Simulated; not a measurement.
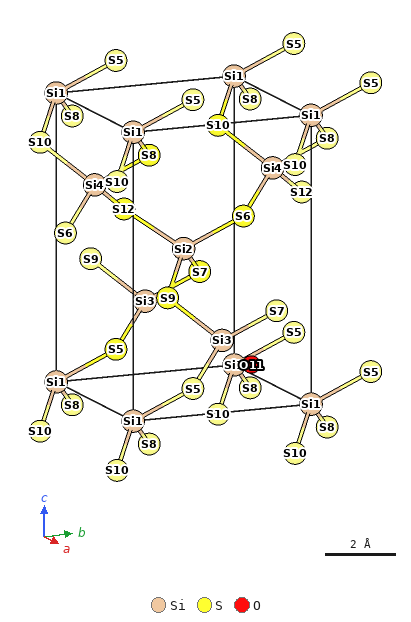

Fig. 1: The starting structure (ball-and-stick view of the cell of the calculation, seen slightly off an axis; neighbours outside the cell are drawn fainter; atoms are numbered from 1 in the order of the input). An atom can appear more than once, as a periodic image.

Geometry relaxation, with input and output: Si4S7O (charge −1) (part 1 of 3)

The run: geometry relaxation of Si4S7O (P2, 12 atoms in the cell, total charge −1). Method and program: DFT, PBE, plane waves, PAW, no spin polarisation.

The structure derives from a Materials Project entry. Figures and captions count atoms from 1; the log counts them from 0 in places.

Input:
```yaml
crystal:
  lattice:
    - [5.5805960915, 0.0, 0.0]
    - [0.0, 5.5805960915, 0.0]
    - [0.0, 0.0, 8.5247484984]
  atoms:
    - { symbol: Si, position: [0.0, 0.0, 0.0] }
    - { symbol: Si, position: [0.5, 0.5, 0.5] }
    - { symbol: Si, position: [0.0, 0.5, 0.25] }
    - { symbol: Si, position: [0.5, 0.0, 0.75] }
    - { symbol: S, position: [0.1983368259, 0.25, 0.125] }
    - { symbol: S, position: [0.6983368259, 0.75, 0.625] }
    - { symbol: S, position: [0.25, 0.6983368259, 0.375] }
    - { symbol: S, position: [0.75, 0.1983368259, 0.875] }
    - { symbol: S, position: [0.75, 0.3016631741, 0.375] }
    - { symbol: S, position: [0.25, 0.8016631741, 0.875] }
    - { symbol: O, position: [0.8016631741, 0.75, 0.125] }
    - { symbol: S, position: [0.3016631741, 0.25, 0.625] }
basis:
  ecutwfc: 420
kpoints:
  mp_grid: { grid: [4, 4, 4] }
hamiltonian:
  xc: pbe
scf:
  occupations: { method: gaussian, width: 0.02 }
output:
  forces: true
  eigenvalues: true
  stress: true
relax:
  adjacent_minimum: "off"
  f_tol: 0.015
  max_steps: 60
  cell: { stress_tol: 0.15 }
total_charge: -1
```

Machine: 2 threads of Intel Xeon @ 2.60GHz (Ice Lake), 24 GiB of memory available, shared host.

Launch command:
```bash
dft run input.yaml --threads 2 --pin off --max-ram 5120MiB --backend cpu --events-out ev --progress --plain --runs-dir out
```

What the program printed:
```
Engine: dft, x86_64-unknown-linux-gnu
Pseudopotentials: kind: paw
Pseudopotential: Si, paw, valence charge 4, recommended cutoff 420 eV (normal), Si.paw
Pseudopotential: S, paw, valence charge 6, recommended cutoff 420 eV (normal), S.paw
Pseudopotential: O, paw, valence charge 6, recommended cutoff 420 eV (normal), O.paw
Functional definition: PBE
  parameter kappa = 0.804
  parameter beta = 0.06672455060314922
  exchange = pbe_x(kappa = kappa, mu = beta*pi^2/3)
  correlation = pbe_c(beta = beta)
Crystal: 12 atoms, lattice volume = 265.487 Å³
Basis set: ecut = 420 eV, 5225 PW (Γ), exchange–correlation on 80×80×120 points (8 copies of the dense FFT grid, shifted against one another)
Bands: 45, of which v1, the nominal top of the filled ones, is band 33 counted from 1 (32 counted from 0)
Symmetry: 2 space group operations
Space group: P2 (ITA 3), of the structure as read, at distance tolerance 6.4e-5 Å
k-points: 30 of 64 (time reversal used)
Non-local potential: Si, projectors of the file, l = 0: 2, l = 1: 2, l = 2: 2
Non-local potential: S, projectors of the file, l = 0: 2, l = 1: 2, l = 2: 2
Non-local potential: O, projectors of the file, l = 0: 2, l = 1: 2, l = 2: 1
PAW form: soft (Blöchl's): semilocal exchange-correlation on the pseudo side does not see the compensation charge
PAW one-centre angular grid: Si, 110 points (default); XC on 64 Gauss nodes
PAW one-centre angular grid: S, 110 points (default); XC on 64 Gauss nodes
PAW one-centre angular grid: O, 110 points (default); XC on 64 Gauss nodes
Initial density: superposition of atomic densities (neutral atoms scaled as one to the charged cell's electrons: chi_scale 0, normalization atom), corrected by the library's trained network
Initial wavefunctions: pseudopotential atomic-orbital guess
Functional: x = pbe(κ = 0.804, μ = 0.2195149727645171), c = pbe(β = 0.06672455060314922)
SCF iter   1: F=—  HF=-9423.977554 eV  |F-HF|=—  |Δ(HF+E_count)|=         —  Δρ=1.48e-2  dr2=6.46e-1  ethr=1.77e-3  ⟨swp⟩=9.0  Hψ=7428  notcnv=0  defer=6
preconditioner: auto → LDOS  [metal: Δε(μ)=0.012 eV  Ē_g=10.077 eV  σ=0.020 eV  W_gap=0.33  n_scr=36 (ndim 8)  ℏωp=18.1 eV  f_vac=0.027  D(μ)=6.76/eV (n_scr^D=36)  β→1.0]
SCF iter   2: F=—  HF=-9423.859188 eV  |F-HF|=—  |Δ(HF+E_count)|=   1.18e-1  Δρ=1.21e-2  dr2=3.08e-1  ethr=9.93e-4  ⟨swp⟩=3.0  Hψ=2901  notcnv=0  defer=180
SCF iter   3: F=—  HF=-9423.804542 eV  |F-HF|=—  |Δ(HF+E_count)|=   5.46e-2  Δρ=3.47e-3  dr2=4.80e-2  ethr=4.74e-4  ⟨swp⟩=2.6  Hψ=2377  notcnv=0  defer=180
SCF iter   4: F=—  HF=-9423.798718 eV  |F-HF|=—  |Δ(HF+E_count)|=   5.82e-3  Δρ=1.68e-3  dr2=1.42e-2  ethr=7.39e-5  ⟨swp⟩=2.1  Hψ=1901  notcnv=0  defer=177
SCF iter   5: F=—  HF=-9423.796667 eV  |F-HF|=—  |Δ(HF+E_count)|=   2.05e-3  Δρ=9.54e-4  dr2=3.14e-3  ethr=2.19e-5  ⟨swp⟩=3.3  Hψ=2269  notcnv=0  defer=177
SCF iter   6: F=—  HF=-9423.796164 eV  |F-HF|=—  |Δ(HF+E_count)|=   5.02e-4  Δρ=4.65e-4  dr2=6.86e-4  ethr=4.83e-6  ⟨swp⟩=2.1  Hψ=1739  notcnv=0  defer=177
SCF iter   7: F=—  HF=-9423.796131 eV  |F-HF|=—  |Δ(HF+E_count)|=   3.28e-5  Δρ=2.68e-4  dr2=2.02e-4  ethr=1.06e-6  ⟨swp⟩=2.5  Hψ=1902  notcnv=0  defer=177
SCF iter   8: F=—  HF=-9423.796127 eV  |F-HF|=—  |Δ(HF+E_count)|=   4.42e-6  Δρ=1.74e-4  dr2=8.66e-5  ethr=3.10e-7  ⟨swp⟩=1.8  Hψ=1636  notcnv=0  defer=177
SCF iter   9: F=—  HF=-9423.796319 eV  |F-HF|=—  |Δ(HF+E_count)|=   1.92e-4  Δρ=9.43e-5  dr2=2.83e-5  ethr=1.33e-7  ⟨swp⟩=2.0  Hψ=1250  notcnv=0  defer=177
SCF iter  10: F=—  HF=-9423.796317 eV  |F-HF|=—  |Δ(HF+E_count)|=   1.59e-6  Δρ=4.29e-5  dr2=6.16e-6  ethr=4.36e-8  ⟨swp⟩=2.4  Hψ=1646  notcnv=0  defer=177
SCF iter  11: F=—  HF=-9423.796317 eV  |F-HF|=—  |Δ(HF+E_count)|=   2.64e-7  Δρ=1.14e-5  dr2=5.23e-7  ethr=9.47e-9  ⟨swp⟩=2.1  Hψ=1899  notcnv=0  defer=177
SCF iter  12: F=—  HF=-9423.796317 eV  |F-HF|=—  |Δ(HF+E_count)|=   1.57e-8  Δρ=6.82e-6  dr2=1.61e-7  ethr=8.05e-10  ⟨swp⟩=2.0  Hψ=1930  notcnv=0  defer=177
SCF iter  13: F=-9423.796317 eV  HF=-9423.796317 eV  |F-HF|=5.42e-9  |Δ(HF+E_count)|=   2.51e-8  Δρ=1.81e-6  dr2=1.46e-8  ethr=1.54e-10  ⟨swp⟩=14.4  Hψ=6803  notcnv=0
SCF 1 converged in 13 iterations: F = -9423.796317 eV  dr2 = 1.46e-8
  greatest PAW one-centre occupation: 0.874 electrons in one spin orbital (limit 2), on the O atom at site 10 (counted from 0), in its partial waves of l = 0
relax step   1: F+E_penalty+E_count = -9423.79631717 eV  Δ(F+E_penalty+E_count) = +0.000e0 eV  max|allowed force component| = 3.391e0 eV/Å  Δτ_max = 0.0000 Å  P = +4.455 GPa  Ω = 265.487 Å³  (13 SCF iters, dr2 threshold 1.00e-7 eV, accepted)
Crystal: 12 atoms, lattice volume = 264.708 Å³
Basis set: ecut = 420 eV, 5159 PW (Γ), exchange–correlation on 80×80×120 points (8 copies of the dense FFT grid, shifted against one another)
Initial density: handed on by an earlier stage of this run
Initial wavefunctions: those handed on with the density
iter 1 solved again at ethr=4.45e-4 eV; its pass at ethr=3.10e-3 eV (dr2=2.90e-1 eV) is discarded
SCF iter   1: F=—  HF=-9425.645153 eV  |F-HF|=—  |Δ(HF+E_count)|=         —  Δρ=1.11e-2  dr2=2.80e-1  ethr=4.45e-4  ⟨swp⟩=2.3  Hψ=7545  notcnv=0
preconditioner: auto → LDOS  [insulator: Δε(μ)=0.036 eV  Ē_g=9.983 eV  σ=0.020 eV  W_gap=0.79  n_scr=40 (ndim 8)  ℏωp=18.1 eV  f_vac=0.010  D(μ)=2.06/eV (n_scr^D=6)  ε∞_Penn≈4.3  β→1.0]
SCF iter   2: F=—  HF=-9425.611036 eV  |F-HF|=—  |Δ(HF+E_count)|=   3.41e-2  Δρ=7.04e-3  dr2=1.22e-1  ethr=4.30e-4  ⟨swp⟩=3.2  Hψ=3072  notcnv=0
SCF iter   3: F=—  HF=-9425.583554 eV  |F-HF|=—  |Δ(HF+E_count)|=   2.75e-2  Δρ=2.47e-3  dr2=1.40e-2  ethr=1.88e-4  ⟨swp⟩=3.1  Hψ=3006  notcnv=0
SCF iter   4: F=—  HF=-9425.581239 eV  |F-HF|=—  |Δ(HF+E_count)|=   2.32e-3  Δρ=8.46e-4  dr2=2.61e-3  ethr=2.15e-5  ⟨swp⟩=2.2  Hψ=2761  notcnv=0  defer=99
SCF iter   5: F=—  HF=-9425.580997 eV  |F-HF|=—  |Δ(HF+E_count)|=   2.42e-4  Δρ=4.25e-4  dr2=5.49e-4  ethr=4.02e-6  ⟨swp⟩=2.5  Hψ=1823  notcnv=0  defer=99
SCF iter   6: F=—  HF=-9425.580870 eV  |F-HF|=—  |Δ(HF+E_count)|=   1.26e-4  Δρ=2.08e-4  dr2=9.77e-5  ethr=8.44e-7  ⟨swp⟩=2.3  Hψ=1957  notcnv=0  defer=99
SCF iter   7: F=—  HF=-9425.580862 eV  |F-HF|=—  |Δ(HF+E_count)|=   8.26e-6  Δρ=6.74e-5  dr2=1.08e-5  ethr=1.50e-7  ⟨swp⟩=2.0  Hψ=2130  notcnv=0  defer=99
SCF iter   8: F=—  HF=-9425.580861 eV  |F-HF|=—  |Δ(HF+E_count)|=   1.01e-6  Δρ=2.66e-5  dr2=1.86e-6  ethr=1.66e-8  ⟨swp⟩=2.0  Hψ=2210  notcnv=0  defer=99
SCF iter   9: F=-9425.580861 eV  HF=-9425.580861 eV  |F-HF|=2.84e-8  |Δ(HF+E_count)|=   2.99e-7  Δρ=5.43e-6  dr2=8.59e-8  ethr=1.85e-9  ⟨swp⟩=10.5  Hψ=6555  notcnv=0
SCF 2 converged in 9 iterations: F = -9425.580861 eV  dr2 = 8.59e-8
[... from here on the iterations of each SCF are left out, up to the last one ...]
relax step   2: F+E_penalty+E_count = -9425.58086074 eV  Δ(F+E_penalty+E_count) = -1.785e0 eV  max|allowed force component| = 2.526e0 eV/Å  Δτ_max = 0.1526 Å  P = -0.083 GPa  Ω = 264.708 Å³  energy of the carried Pulay correction = +2.702e-4 eV  (9 SCF iters, dr2 threshold 1.20e-6 eV, accepted)
Crystal: 12 atoms, lattice volume = 262.103 Å³
Basis set: ecut = 420 eV, 5115 PW (Γ), exchange–correlation on 80×80×120 points (8 copies of the dense FFT grid, shifted against one another)
preconditioner: auto → LDOS  [metal: Δε(μ)=0.003 eV  Ē_g=10.152 eV  σ=0.020 eV  W_gap=0.09  n_scr=40 (ndim 8)  ℏωp=18.2 eV  f_vac=0.014  D(μ)=7.21/eV (n_scr^D=46)  β→1.0]
SCF 3 converged in 9 iterations: F = -9425.920890 eV  dr2 = 1.65e-7
relax step   3: F+E_penalty+E_count = -9425.92088966 eV  Δ(F+E_penalty+E_count) = -3.400e-1 eV  max|allowed force component| = 1.848e0 eV/Å  Δτ_max = 0.1950 Å  P = +2.058 GPa  Ω = 262.103 Å³  energy of the carried Pulay correction = +1.180e-3 eV  (9 SCF iters, dr2 threshold 1.20e-6 eV, accepted)
Crystal: 12 atoms, lattice volume = 274.250 Å³
Basis set: ecut = 420 eV, 5355 PW (Γ), exchange–correlation on 80×80×120 points (8 copies of the dense FFT grid, shifted against one another)
preconditioner: auto → LDOS  [metal: Δε(μ)=0.007 eV  Ē_g=9.979 eV  σ=0.020 eV  W_gap=0.20  n_scr=42 (ndim 8)  ℏωp=17.8 eV  f_vac=0.030  D(μ)=7.87/eV (n_scr^D=52)  β→1.0]
SCF 4 converged in 9 iterations: F = -9426.550617 eV  dr2 = 7.97e-7
relax step   4: F+E_penalty+E_count = -9426.55061672 eV  Δ(F+E_penalty+E_count) = -6.297e-1 eV  max|allowed force component| = 5.363e-1 eV/Å  Δτ_max = 0.1326 Å  P = -0.454 GPa  Ω = 274.250 Å³  energy of the carried Pulay correction = -2.987e-3 eV  (9 SCF iters, dr2 threshold 1.20e-6 eV, accepted)
Crystal: 12 atoms, lattice volume = 271.395 Å³
Basis set: ecut = 420 eV, 5311 PW (Γ), exchange–correlation on 80×80×120 points (8 copies of the dense FFT grid, shifted against one another)
preconditioner: auto → LDOS  [metal: Δε(μ)=0.013 eV  Ē_g=10.012 eV  σ=0.020 eV  W_gap=0.32  n_scr=40 (ndim 8)  ℏωp=17.9 eV  f_vac=0.020  D(μ)=7.64/eV (n_scr^D=48)  β→1.0]
SCF 5 converged in 8 iterations: F = -9426.514998 eV  dr2 = 6.36e-7
relax step   5: F+E_penalty+E_count = -9426.51499755 eV  Δ(F+E_penalty+E_count) = +3.562e-2 eV  max|allowed force component| = 2.301e-1 eV/Å  Δτ_max = 0.0618 Å  P = +0.094 GPa  Ω = 271.395 Å³  energy of the carried Pulay correction = -2.025e-3 eV  (8 SCF iters, dr2 threshold 1.20e-6 eV, accepted)
Crystal: 12 atoms, lattice volume = 271.795 Å³
Basis set: ecut = 420 eV, 5291 PW (Γ), exchange–correlation on 80×80×120 points (8 copies of the dense FFT grid, shifted against one another)
preconditioner: auto → LDOS  [insulator: Δε(μ)=0.022 eV  Ē_g=10.001 eV  σ=0.020 eV  W_gap=0.53  n_scr=40 (ndim 8)  ℏωp=17.9 eV  f_vac=0.021  D(μ)=5.11/eV (n_scr^D=34)  ε∞_Penn≈4.2  β→1.0]
SCF 6 converged in 7 iterations: F = -9426.543518 eV  dr2 = 6.71e-7
relax step   6: F+E_penalty+E_count = -9426.54351770 eV  Δ(F+E_penalty+E_count) = -2.852e-2 eV  max|allowed force component| = 1.512e-1 eV/Å  Δτ_max = 0.0396 Å  P = +0.085 GPa  Ω = 271.795 Å³  energy of the carried Pulay correction = -2.160e-3 eV  (7 SCF iters, dr2 threshold 1.20e-6 eV, accepted)
Crystal: 12 atoms, lattice volume = 272.369 Å³
Basis set: ecut = 420 eV, 5297 PW (Γ), exchange–correlation on 80×80×120 points (8 copies of the dense FFT grid, shifted against one another)
preconditioner: auto → LDOS  [insulator: Δε(μ)=0.022 eV  Ē_g=9.994 eV  σ=0.020 eV  W_gap=0.52  n_scr=42 (ndim 8)  ℏωp=17.9 eV  f_vac=0.023  D(μ)=5.23/eV (n_scr^D=36)  ε∞_Penn≈4.2  β→1.0]
SCF 7 converged in 6 iterations: F = -9426.575822 eV  dr2 = 8.16e-7
relax step   7: F+E_penalty+E_count = -9426.57582215 eV  Δ(F+E_penalty+E_count) = -3.230e-2 eV  max|allowed force component| = 1.007e-1 eV/Å  Δτ_max = 0.0281 Å  P = -0.050 GPa  Ω = 272.369 Å³  energy of the carried Pulay correction = -2.354e-3 eV  (6 SCF iters, dr2 threshold 1.20e-6 eV, accepted)
Crystal: 12 atoms, lattice volume = 272.051 Å³
Basis set: ecut = 420 eV, 5295 PW (Γ), exchange–correlation on 80×80×120 points (8 copies of the dense FFT grid, shifted against one another)
preconditioner: auto → LDOS  [insulator: Δε(μ)=0.024 eV  Ē_g=9.995 eV  σ=0.020 eV  W_gap=0.56  n_scr=46 (ndim 8)  ℏωp=17.9 eV  f_vac=0.024  D(μ)=4.96/eV (n_scr^D=32)  ε∞_Penn≈4.2  β→1.0]
SCF 8 converged in 7 iterations: F = -9426.568245 eV  dr2 = 1.95e-7
relax step   8: F+E_penalty+E_count = -9426.56824473 eV  Δ(F+E_penalty+E_count) = +7.577e-3 eV  max|allowed force component| = 4.123e-2 eV/Å  Δτ_max = 0.0267 Å  P = -0.012 GPa  Ω = 272.051 Å³  energy of the carried Pulay correction = -2.247e-3 eV  (7 SCF iters, dr2 threshold 6.33e-7 eV, accepted)
Crystal: 12 atoms, lattice volume = 272.375 Å³
Basis set: ecut = 420 eV, 5299 PW (Γ), exchange–correlation on 80×80×120 points (8 copies of the dense FFT grid, shifted against one another)
preconditioner: auto → LDOS  [insulator: Δε(μ)=0.023 eV  Ē_g=9.989 eV  σ=0.020 eV  W_gap=0.55  n_scr=46 (ndim 8)  ℏωp=17.9 eV  f_vac=0.024  D(μ)=4.70/eV (n_scr^D=28)  ε∞_Penn≈4.2  β→1.0]
SCF 9 converged in 7 iterations: F = -9426.581393 eV  dr2 = 7.81e-8
relax step   9: F+E_penalty+E_count = -9426.58139316 eV  Δ(F+E_penalty+E_count) = -1.315e-2 eV  max|allowed force component| = 3.042e-2 eV/Å  Δτ_max = 0.0148 Å  P = -0.009 GPa  Ω = 272.375 Å³  energy of the carried Pulay correction = -2.356e-3 eV  (7 SCF iters, dr2 threshold 1.06e-7 eV, accepted)
Crystal: 12 atoms, lattice volume = 272.614 Å³
preconditioner: auto → LDOS  [insulator: Δε(μ)=0.024 eV  Ē_g=9.990 eV  σ=0.020 eV  W_gap=0.56  n_scr=46 (ndim 8)  ℏωp=17.9 eV  f_vac=0.024  D(μ)=4.81/eV (n_scr^D=28)  ε∞_Penn≈4.2  β→1.0]
SCF 10 converged in 7 iterations: F = -9426.590499 eV  dr2 = 9.05e-9
relax step  10: F+E_penalty+E_count = -9426.59049910 eV  Δ(F+E_penalty+E_count) = -9.106e-3 eV  max|allowed force component| = 2.538e-2 eV/Å  Δτ_max = 0.0101 Å  P = +0.012 GPa  Ω = 272.614 Å³  energy of the carried Pulay correction = -2.437e-3 eV  (7 SCF iters, dr2 threshold 5.79e-8 eV, accepted)
```

Run time: the run behind this (12 atoms in its input) took 3.5 min on 2 threads of Intel Xeon at 2.6 GHz (Ice Lake). The machine was shared, and the program was a development build.
